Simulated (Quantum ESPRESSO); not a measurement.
# GdSe: the choice of Hubbard U, part 2 of 2

Aim: see how far moments and order energies of GdSe move with the Hubbard U, and what each rung costs.

Quantum ESPRESSO 7.5; PBE; plane waves with SSSP 1.3 efficiency PBE potentials, no spin-orbit coupling (settings of the first rung).

So far, largest spin moment in the atom's sphere (μB): step 2 (rung 1, start ferro +) 6.80; step 3 (rung 1, start antiferro q=(0,0,1/2) +-) 6.87; step 4 (rung 2, start ferro +) 6.92; step 5 (rung 2, start antiferro q=(0,0,1/2) +-) 6.98; step 6 (rung 3, start ferro +) 6.99.

### 7. Rung 3, start antiferro q=(0,0,1/2) +-

Level of this step: PBE with U = 3 eV on Gd f (atomic projectors); plane waves with SSSP 1.3 efficiency PBE potentials, no spin-orbit coupling (Quantum ESPRESSO).

pw.in reads:

```
&CONTROL
  calculation = 'scf'
  prefix = 'pwscf'
  outdir = './tmp'
  pseudo_dir = './pseudo'
  disk_io = 'nowf'
/
&SYSTEM
  ibrav = 0
  nat = 4
  ntyp = 3
  ecutwfc = 50
  ecutrho = 400
  nbnd = 33
  occupations = 'smearing'
  smearing = 'fd'
  degauss = 0.00367493
  nspin = 2
  starting_magnetization(1) = 0.3889
  starting_magnetization(2) = -0.3889
  starting_magnetization(3) = 0
/
&ELECTRONS
  conv_thr = 4d-07
  electron_maxstep = 150
  mixing_beta = 0.3
/
ATOMIC_SPECIES
Gd1   157.2500 Gd.paw.z_18.atompaw.wentzcovitch.v1.2.upf
Gd2   157.2500 Gd.paw.z_18.atompaw.wentzcovitch.v1.2.upf
Se     78.9710 Se_pbe_v1.uspp.F.UPF
CELL_PARAMETERS angstrom
   0.0000000000    2.8855000000    2.8855000000
   2.8855000000    0.0000000000    2.8855000000
   5.7710000000    5.7710000000    0.0000000000
ATOMIC_POSITIONS crystal
Gd1     0.0000000000    0.0000000000    0.0000000000
Gd2     0.0000000000    0.0000000000    0.5000000000
Se      0.5000000000    0.5000000000    0.2500000000
Se      0.5000000000    0.5000000000    0.7500000000
K_POINTS automatic
6 6 3 0 0 0
HUBBARD {atomic}
U Gd1-4f 3.0000
U Gd2-4f 3.0000
```

On the command line:

```console
$ OMP_NUM_THREADS=1 mpirun -n 2 pw.x -nk 2 -in pw.in > pw.out
```

Output:

```text
     [... lines left out ...]
Program PWSCF v.7.5 starts
     [... lines left out ...]
     number of atoms/cell      =            4
     [... lines left out ...]
     number of electrons       =        48.00
     number of Kohn-Sham states=           33
     kinetic-energy cutoff     =      50.0000  Ry
     charge density cutoff     =     400.0000  Ry
     scf convergence threshold =      4.0E-07
     [... lines left out ...]
     12 Sym. Ops., with inversion, found
     [... lines left out ...]
     number of k points=    16  Fermi-Dirac smearing, width (Ry)=  0.0037
     [... lines left out ...]
     iteration # 13     ecut=    50.00 Ry     beta= 0.30
     [... lines left out ...]
     Magnetic moment per site  (integrated on atomic sphere of radius R)
     atom   1 (R=0.292)  charge= 15.3856  magn=  7.0568
     atom   2 (R=0.292)  charge= 15.3856  magn= -7.0571
     atom   3 (R=0.292)  charge=  4.8864  magn=  0.0000
     atom   4 (R=0.292)  charge=  4.8864  magn=  0.0000
     [... lines left out ...]
     Tr[ns(  1)] (up, down, total) =   7.00960  0.09833  7.10793
     [... lines left out ...]
     Tr[ns(  2)] (up, down, total) =   0.09817  7.00961  7.10778
     [... lines left out ...]
     the Fermi energy is    13.2947 ev
!    total energy              =   -1455.71681695 Ry
     estimated scf accuracy    <       0.00000033 Ry
     smearing contrib. (-TS)   =      -0.00050658 Ry
     [... lines left out ...]
     total magnetization       =    -0.00 Bohr mag/cell
     absolute magnetization    =    14.62 Bohr mag/cell
     convergence has been achieved in  13 iterations
```

Wall time 1.9 min (2 MPI ranks of Arm Neoverse V2, shared host); peak memory 1.1 GiB.

This step gave:

| Quantity | Value |
| --- | --- |
| magnetization | 0 μB |
| final state | antiferromagnetic |
| largest moment | 7.057 μB |

### 8. Rung 4, start ferro +

pw.in reads:

```
&CONTROL
  calculation = 'scf'
  prefix = 'pwscf'
  outdir = './tmp'
  pseudo_dir = './pseudo'
  disk_io = 'nowf'
/
&SYSTEM
  ibrav = 0
  nat = 2
  ntyp = 2
  ecutwfc = 50
  ecutrho = 400
  nbnd = 22
  occupations = 'smearing'
  smearing = 'fd'
  degauss = 0.00367493
  nspin = 2
  starting_magnetization(1) = 0.3889
  starting_magnetization(2) = 0
/
&ELECTRONS
  conv_thr = 2d-07
  electron_maxstep = 150
  mixing_beta = 0.3
/
ATOMIC_SPECIES
Gd    157.2500 Gd.paw.z_18.atompaw.wentzcovitch.v1.2.upf
Se     78.9710 Se_pbe_v1.uspp.F.UPF
CELL_PARAMETERS angstrom
   0.0000000000    2.8855000000    2.8855000000
   2.8855000000    0.0000000000    2.8855000000
   2.8855000000    2.8855000000    0.0000000000
ATOMIC_POSITIONS crystal
Gd      0.0000000000    0.0000000000    0.0000000000
Se      0.5000000000    0.5000000000    0.5000000000
K_POINTS automatic
6 6 6 0 0 0
HUBBARD {atomic}
U Gd-4f 4.5000
```

Output:

```text
     [... lines left out ...]
Program PWSCF v.7.5 starts
     [... lines left out ...]
     number of atoms/cell      =            2
     [... lines left out ...]
     number of electrons       =        24.00
     number of Kohn-Sham states=           22
     kinetic-energy cutoff     =      50.0000  Ry
     charge density cutoff     =     400.0000  Ry
     scf convergence threshold =      2.0E-07
     [... lines left out ...]
     48 Sym. Ops., with inversion, found
     [... lines left out ...]
     number of k points=    16  Fermi-Dirac smearing, width (Ry)=  0.0037
     [... lines left out ...]
     iteration # 10     ecut=    50.00 Ry     beta= 0.30
     [... lines left out ...]
     Magnetic moment per site  (integrated on atomic sphere of radius R)
     atom   1 (R=0.292)  charge= 15.3739  magn=  7.0247
     atom   2 (R=0.292)  charge=  4.8875  magn= -0.0458
     [... lines left out ...]
     Tr[ns(  1)] (up, down, total) =   7.01012  0.06103  7.07115
     [... lines left out ...]
     the Fermi energy is    13.3811 ev
!    total energy              =    -727.85224324 Ry
     estimated scf accuracy    <       0.00000011 Ry
     smearing contrib. (-TS)   =      -0.00039173 Ry
     [... lines left out ...]
     total magnetization       =     7.10 Bohr mag/cell
     absolute magnetization    =     7.19 Bohr mag/cell
     convergence has been achieved in  10 iterations
```

It took 32 s on 2 MPI ranks; peak memory 0.57 GiB; 63 s of CPU time.

This step gave:

- magnetization: 7.098 μB
- final state: ferromagnetic
- largest moment: 7.025 μB

### 9. Rung 4, start antiferro q=(0,0,1/2) +-

pw.in reads:

```
&CONTROL
  calculation = 'scf'
  prefix = 'pwscf'
  outdir = './tmp'
  pseudo_dir = './pseudo'
  disk_io = 'nowf'
/
&SYSTEM
  ibrav = 0
  nat = 4
  ntyp = 3
  ecutwfc = 50
  ecutrho = 400
  nbnd = 33
  occupations = 'smearing'
  smearing = 'fd'
  degauss = 0.00367493
  nspin = 2
  starting_magnetization(1) = 0.3889
  starting_magnetization(2) = -0.3889
  starting_magnetization(3) = 0
/
&ELECTRONS
  conv_thr = 4d-07
  electron_maxstep = 150
  mixing_beta = 0.3
/
ATOMIC_SPECIES
Gd1   157.2500 Gd.paw.z_18.atompaw.wentzcovitch.v1.2.upf
Gd2   157.2500 Gd.paw.z_18.atompaw.wentzcovitch.v1.2.upf
Se     78.9710 Se_pbe_v1.uspp.F.UPF
CELL_PARAMETERS angstrom
   0.0000000000    2.8855000000    2.8855000000
   2.8855000000    0.0000000000    2.8855000000
   5.7710000000    5.7710000000    0.0000000000
ATOMIC_POSITIONS crystal
Gd1     0.0000000000    0.0000000000    0.0000000000
Gd2     0.0000000000    0.0000000000    0.5000000000
Se      0.5000000000    0.5000000000    0.2500000000
Se      0.5000000000    0.5000000000    0.7500000000
K_POINTS automatic
6 6 3 0 0 0
HUBBARD {atomic}
U Gd1-4f 4.5000
U Gd2-4f 4.5000
```

Output:

```text
     [... lines left out ...]
Program PWSCF v.7.5 starts
     [... lines left out ...]
     number of atoms/cell      =            4
     [... lines left out ...]
     number of electrons       =        48.00
     number of Kohn-Sham states=           33
     kinetic-energy cutoff     =      50.0000  Ry
     charge density cutoff     =     400.0000  Ry
     scf convergence threshold =      4.0E-07
     [... lines left out ...]
     12 Sym. Ops., with inversion, found
     [... lines left out ...]
     number of k points=    16  Fermi-Dirac smearing, width (Ry)=  0.0037
     [... lines left out ...]
     iteration # 14     ecut=    50.00 Ry     beta= 0.30
     [... lines left out ...]
     Magnetic moment per site  (integrated on atomic sphere of radius R)
     atom   1 (R=0.292)  charge= 15.3773  magn=  7.0962
     atom   2 (R=0.292)  charge= 15.3777  magn= -7.0962
     atom   3 (R=0.292)  charge=  4.8874  magn= -0.0000
     atom   4 (R=0.292)  charge=  4.8874  magn= -0.0000
     [... lines left out ...]
     Tr[ns(  1)] (up, down, total) =   7.01011  0.06245  7.07256
     [... lines left out ...]
     Tr[ns(  2)] (up, down, total) =   0.06248  7.01011  7.07259
     [... lines left out ...]
     the Fermi energy is    13.3247 ev
!    total energy              =   -1455.70936878 Ry
     estimated scf accuracy    <       0.00000012 Ry
     smearing contrib. (-TS)   =      -0.00048774 Ry
     [... lines left out ...]
     total magnetization       =    -0.00 Bohr mag/cell
     absolute magnetization    =    14.71 Bohr mag/cell
     convergence has been achieved in  14 iterations
```

Elapsed: 2.2 min, on 2 MPI ranks; peak memory 1.1 GiB; 4.4 min of CPU time.

This step gave:

* magnetization: 0 μB
* final state: antiferromagnetic
* largest moment: 7.096 μB

### 10. Rung 5, start ferro +

pw.in reads:

```
&CONTROL
  calculation = 'scf'
  prefix = 'pwscf'
  outdir = './tmp'
  pseudo_dir = './pseudo'
  disk_io = 'nowf'
/
&SYSTEM
  ibrav = 0
  nat = 2
  ntyp = 2
  ecutwfc = 50
  ecutrho = 400
  nbnd = 22
  occupations = 'smearing'
  smearing = 'fd'
  degauss = 0.00367493
  nspin = 2
  starting_magnetization(1) = 0.3889
  starting_magnetization(2) = 0
/
&ELECTRONS
  conv_thr = 2d-07
  electron_maxstep = 150
  mixing_beta = 0.3
/
ATOMIC_SPECIES
Gd    157.2500 Gd.paw.z_18.atompaw.wentzcovitch.v1.2.upf
Se     78.9710 Se_pbe_v1.uspp.F.UPF
CELL_PARAMETERS angstrom
   0.0000000000    2.8855000000    2.8855000000
   2.8855000000    0.0000000000    2.8855000000
   2.8855000000    2.8855000000    0.0000000000
ATOMIC_POSITIONS crystal
Gd      0.0000000000    0.0000000000    0.0000000000
Se      0.5000000000    0.5000000000    0.5000000000
K_POINTS automatic
6 6 6 0 0 0
HUBBARD {atomic}
U Gd-4f 6.0000
```

Output:

```text
     [... lines left out ...]
Program PWSCF v.7.5 starts
     [... lines left out ...]
     number of atoms/cell      =            2
     [... lines left out ...]
     number of electrons       =        24.00
     number of Kohn-Sham states=           22
     kinetic-energy cutoff     =      50.0000  Ry
     charge density cutoff     =     400.0000  Ry
     scf convergence threshold =      2.0E-07
     [... lines left out ...]
     48 Sym. Ops., with inversion, found
     [... lines left out ...]
     number of k points=    16  Fermi-Dirac smearing, width (Ry)=  0.0037
     [... lines left out ...]
     iteration # 11     ecut=    50.00 Ry     beta= 0.30
     [... lines left out ...]
     Magnetic moment per site  (integrated on atomic sphere of radius R)
     atom   1 (R=0.292)  charge= 15.3709  magn=  7.0454
     atom   2 (R=0.292)  charge=  4.8880  magn= -0.0493
     [... lines left out ...]
     Tr[ns(  1)] (up, down, total) =   7.01038  0.04218  7.05257
     [... lines left out ...]
     the Fermi energy is    13.3958 ev
!    total energy              =    -727.85003794 Ry
     estimated scf accuracy    <       0.00000001 Ry
     smearing contrib. (-TS)   =      -0.00046995 Ry
     [... lines left out ...]
     total magnetization       =     7.12 Bohr mag/cell
     absolute magnetization    =     7.22 Bohr mag/cell
     convergence has been achieved in  11 iterations
```

Run time: 34 s. Hardware: 2 MPI ranks; peak memory 0.57 GiB.

Numbers from this step:

```yaml
magnetization: 7.123 μB
final_state: ferromagnetic
largest_moment: 7.045 μB
```

### 11. Rung 5, start antiferro q=(0,0,1/2) +-

pw.in reads:

```
&CONTROL
  calculation = 'scf'
  prefix = 'pwscf'
  outdir = './tmp'
  pseudo_dir = './pseudo'
  disk_io = 'nowf'
/
&SYSTEM
  ibrav = 0
  nat = 4
  ntyp = 3
  ecutwfc = 50
  ecutrho = 400
  nbnd = 33
  occupations = 'smearing'
  smearing = 'fd'
  degauss = 0.00367493
  nspin = 2
  starting_magnetization(1) = 0.3889
  starting_magnetization(2) = -0.3889
  starting_magnetization(3) = 0
/
&ELECTRONS
  conv_thr = 4d-07
  electron_maxstep = 150
  mixing_beta = 0.3
/
ATOMIC_SPECIES
Gd1   157.2500 Gd.paw.z_18.atompaw.wentzcovitch.v1.2.upf
Gd2   157.2500 Gd.paw.z_18.atompaw.wentzcovitch.v1.2.upf
Se     78.9710 Se_pbe_v1.uspp.F.UPF
CELL_PARAMETERS angstrom
   0.0000000000    2.8855000000    2.8855000000
   2.8855000000    0.0000000000    2.8855000000
   5.7710000000    5.7710000000    0.0000000000
ATOMIC_POSITIONS crystal
Gd1     0.0000000000    0.0000000000    0.0000000000
Gd2     0.0000000000    0.0000000000    0.5000000000
Se      0.5000000000    0.5000000000    0.2500000000
Se      0.5000000000    0.5000000000    0.7500000000
K_POINTS automatic
6 6 3 0 0 0
HUBBARD {atomic}
U Gd1-4f 6.0000
U Gd2-4f 6.0000
```

Output:

```text
     [... lines left out ...]
Program PWSCF v.7.5 starts
     [... lines left out ...]
     number of atoms/cell      =            4
     [... lines left out ...]
     number of electrons       =        48.00
     number of Kohn-Sham states=           33
     kinetic-energy cutoff     =      50.0000  Ry
     charge density cutoff     =     400.0000  Ry
     scf convergence threshold =      4.0E-07
     [... lines left out ...]
     12 Sym. Ops., with inversion, found
     [... lines left out ...]
     number of k points=    16  Fermi-Dirac smearing, width (Ry)=  0.0037
     [... lines left out ...]
     iteration #  9     ecut=    50.00 Ry     beta= 0.30
     [... lines left out ...]
     Magnetic moment per site  (integrated on atomic sphere of radius R)
     atom   1 (R=0.292)  charge= 15.3733  magn=  7.1172
     atom   2 (R=0.292)  charge= 15.3735  magn= -7.1173
     atom   3 (R=0.292)  charge=  4.8885  magn=  0.0000
     atom   4 (R=0.292)  charge=  4.8885  magn=  0.0000
     [... lines left out ...]
     Tr[ns(  1)] (up, down, total) =   7.01039  0.04315  7.05353
     [... lines left out ...]
     Tr[ns(  2)] (up, down, total) =   0.04316  7.01039  7.05355
     [... lines left out ...]
     the Fermi energy is    13.3408 ev
!    total energy              =   -1455.70482989 Ry
     estimated scf accuracy    <       0.00000032 Ry
     smearing contrib. (-TS)   =      -0.00049921 Ry
     [... lines left out ...]
     total magnetization       =    -0.00 Bohr mag/cell
     absolute magnetization    =    14.78 Bohr mag/cell
     convergence has been achieved in   9 iterations
```

It took 88 s on 2 MPI ranks; peak memory 1.1 GiB; 2.9 min of CPU time.

Numbers from this step:

```yaml
magnetization: 0 μB
final_state: antiferromagnetic
largest_moment: 7.117 μB
```

### 12. Rung 6, start ferro +

pw.in reads:

```
&CONTROL
  calculation = 'scf'
  prefix = 'pwscf'
  outdir = './tmp'
  pseudo_dir = './pseudo'
  disk_io = 'nowf'
/
&SYSTEM
  ibrav = 0
  nat = 2
  ntyp = 2
  ecutwfc = 50
  ecutrho = 400
  nbnd = 22
  occupations = 'smearing'
  smearing = 'fd'
  degauss = 0.00367493
  nspin = 2
  starting_magnetization(1) = 0.3889
  starting_magnetization(2) = 0
/
&ELECTRONS
  conv_thr = 2d-07
  electron_maxstep = 150
  mixing_beta = 0.3
/
ATOMIC_SPECIES
Gd    157.2500 Gd.paw.z_18.atompaw.wentzcovitch.v1.2.upf
Se     78.9710 Se_pbe_v1.uspp.F.UPF
CELL_PARAMETERS angstrom
   0.0000000000    2.8855000000    2.8855000000
   2.8855000000    0.0000000000    2.8855000000
   2.8855000000    2.8855000000    0.0000000000
ATOMIC_POSITIONS crystal
Gd      0.0000000000    0.0000000000    0.0000000000
Se      0.5000000000    0.5000000000    0.5000000000
K_POINTS automatic
6 6 6 0 0 0
HUBBARD {atomic}
U Gd-4f 7.5000
```

Output:

```text
     [... lines left out ...]
Program PWSCF v.7.5 starts
     [... lines left out ...]
     number of atoms/cell      =            2
     [... lines left out ...]
     number of electrons       =        24.00
     number of Kohn-Sham states=           22
     kinetic-energy cutoff     =      50.0000  Ry
     charge density cutoff     =     400.0000  Ry
     scf convergence threshold =      2.0E-07
     [... lines left out ...]
     48 Sym. Ops., with inversion, found
     [... lines left out ...]
     number of k points=    16  Fermi-Dirac smearing, width (Ry)=  0.0037
     [... lines left out ...]
     iteration # 10     ecut=    50.00 Ry     beta= 0.30
     [... lines left out ...]
     Magnetic moment per site  (integrated on atomic sphere of radius R)
     atom   1 (R=0.292)  charge= 15.3695  magn=  7.0584
     atom   2 (R=0.292)  charge=  4.8883  magn= -0.0511
     [... lines left out ...]
     Tr[ns(  1)] (up, down, total) =   7.01057  0.03125  7.04181
     [... lines left out ...]
     the Fermi energy is    13.4117 ev
!    total energy              =    -727.84863128 Ry
     estimated scf accuracy    <       0.00000002 Ry
     smearing contrib. (-TS)   =      -0.00051048 Ry
     [... lines left out ...]
     total magnetization       =     7.14 Bohr mag/cell
     absolute magnetization    =     7.25 Bohr mag/cell
     convergence has been achieved in  10 iterations
```

Wall time 31 s (2 MPI ranks); peak memory 0.57 GiB; 62 s of CPU time.

This step gave:

- magnetization: 7.142 μB
- final state: ferromagnetic
- largest moment: 7.058 μB

### 13. Rung 6, start antiferro q=(0,0,1/2) +-

pw.in reads:

```
&CONTROL
  calculation = 'scf'
  prefix = 'pwscf'
  outdir = './tmp'
  pseudo_dir = './pseudo'
  disk_io = 'nowf'
/
&SYSTEM
  ibrav = 0
  nat = 4
  ntyp = 3
  ecutwfc = 50
  ecutrho = 400
  nbnd = 33
  occupations = 'smearing'
  smearing = 'fd'
  degauss = 0.00367493
  nspin = 2
  starting_magnetization(1) = 0.3889
  starting_magnetization(2) = -0.3889
  starting_magnetization(3) = 0
/
&ELECTRONS
  conv_thr = 4d-07
  electron_maxstep = 150
  mixing_beta = 0.3
/
ATOMIC_SPECIES
Gd1   157.2500 Gd.paw.z_18.atompaw.wentzcovitch.v1.2.upf
Gd2   157.2500 Gd.paw.z_18.atompaw.wentzcovitch.v1.2.upf
Se     78.9710 Se_pbe_v1.uspp.F.UPF
CELL_PARAMETERS angstrom
   0.0000000000    2.8855000000    2.8855000000
   2.8855000000    0.0000000000    2.8855000000
   5.7710000000    5.7710000000    0.0000000000
ATOMIC_POSITIONS crystal
Gd1     0.0000000000    0.0000000000    0.0000000000
Gd2     0.0000000000    0.0000000000    0.5000000000
Se      0.5000000000    0.5000000000    0.2500000000
Se      0.5000000000    0.5000000000    0.7500000000
K_POINTS automatic
6 6 3 0 0 0
HUBBARD {atomic}
U Gd1-4f 7.5000
U Gd2-4f 7.5000
```

Output:

```text
     [... lines left out ...]
Program PWSCF v.7.5 starts
     [... lines left out ...]
     number of atoms/cell      =            4
     [... lines left out ...]
     number of electrons       =        48.00
     number of Kohn-Sham states=           33
     kinetic-energy cutoff     =      50.0000  Ry
     charge density cutoff     =     400.0000  Ry
     scf convergence threshold =      4.0E-07
     [... lines left out ...]
     12 Sym. Ops., with inversion, found
     [... lines left out ...]
     number of k points=    16  Fermi-Dirac smearing, width (Ry)=  0.0037
     [... lines left out ...]
     iteration #  9     ecut=    50.00 Ry     beta= 0.30
     [... lines left out ...]
     Magnetic moment per site  (integrated on atomic sphere of radius R)
     atom   1 (R=0.292)  charge= 15.3717  magn=  7.1279
     atom   2 (R=0.292)  charge= 15.3718  magn= -7.1279
     atom   3 (R=0.292)  charge=  4.8890  magn= -0.0001
     atom   4 (R=0.292)  charge=  4.8890  magn= -0.0001
     [... lines left out ...]
     Tr[ns(  1)] (up, down, total) =   7.01058  0.03211  7.04269
     [... lines left out ...]
     Tr[ns(  2)] (up, down, total) =   0.03212  7.01058  7.04271
     [... lines left out ...]
     the Fermi energy is    13.3508 ev
!    total energy              =   -1455.70191056 Ry
     estimated scf accuracy    <       0.00000031 Ry
     smearing contrib. (-TS)   =      -0.00051119 Ry
     [... lines left out ...]
     total magnetization       =    -0.00 Bohr mag/cell
     absolute magnetization    =    14.81 Bohr mag/cell
     convergence has been achieved in   9 iterations
```

Wall time 89 s (2 MPI ranks); peak memory 1.1 GiB; 3 min of CPU time.

Numbers from this step:

* magnetization: 0 μB
* final state: antiferromagnetic
* largest moment: 7.128 μB

### 14. The rungs together

Ladder, by row:

```csv
rung,U,state from the first start,state from the second start,second less first (meV a seeded atom),"moment, first (μB)","moment, second (μB)",CPU time (s)
1,none,ferromagnetic,antiferromagnetic,-37.77,6.801,6.865,413.9
2,Gd f U 1.5 Dudarev atomic,ferromagnetic,antiferromagnetic,-36.91,6.918,6.98,585.5
3,Gd f U 3.0 Dudarev atomic,ferromagnetic,antiferromagnetic,-34.82,6.993,7.057,294.5
4,Gd f U 4.5 Dudarev atomic,ferromagnetic,antiferromagnetic,-33.21,7.025,7.096,325.1
5,Gd f U 6.0 Dudarev atomic,ferromagnetic,antiferromagnetic,-32.34,7.045,7.117,244.8
6,Gd f U 7.5 Dudarev atomic,ferromagnetic,antiferromagnetic,-31.62,7.058,7.128,241
```

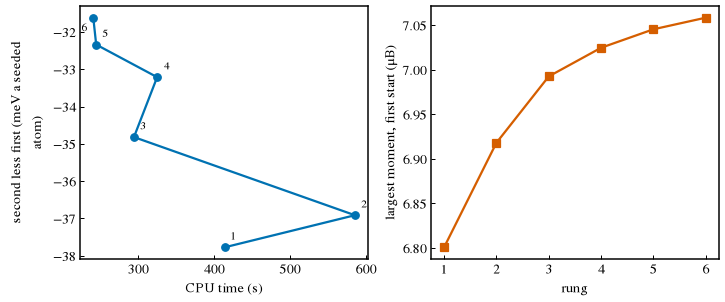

Result against cost, rungs numbered as in the table, and the moment by rung.

### 15. Outcome

* range of the largest moment, first start: 6.80 to 7.06 μB; second start 6.87 to 7.13 μB
* range of CPU time: 4 min to 9.8 min
* range of the energy difference: -37.8 to -31.6 meV a seeded atom

In words: In the first start the moment grows with U. The size of the difference goes from 37.8 to 31.6 meV as U grows. The 4f shell is half filled, so the spin-only picture is fair.

[Logs and program files are shortened in this print: banners, set-up blocks, solver, clock and traceback lines can be left out without a mark of their own.]

[Logs are printed without paths, hosts, clocks, repeated set-up lines and the standing remarks that a program may print on its own settings, such as how far it seeks lower states.]

[Hosts, paths, dates, database ids (printed as entryN), source tags and the programs' standing remarks are cut or masked in the printed files.]

[Where a cell is said to come from a database of computed structures, the database is the Materials Project.]
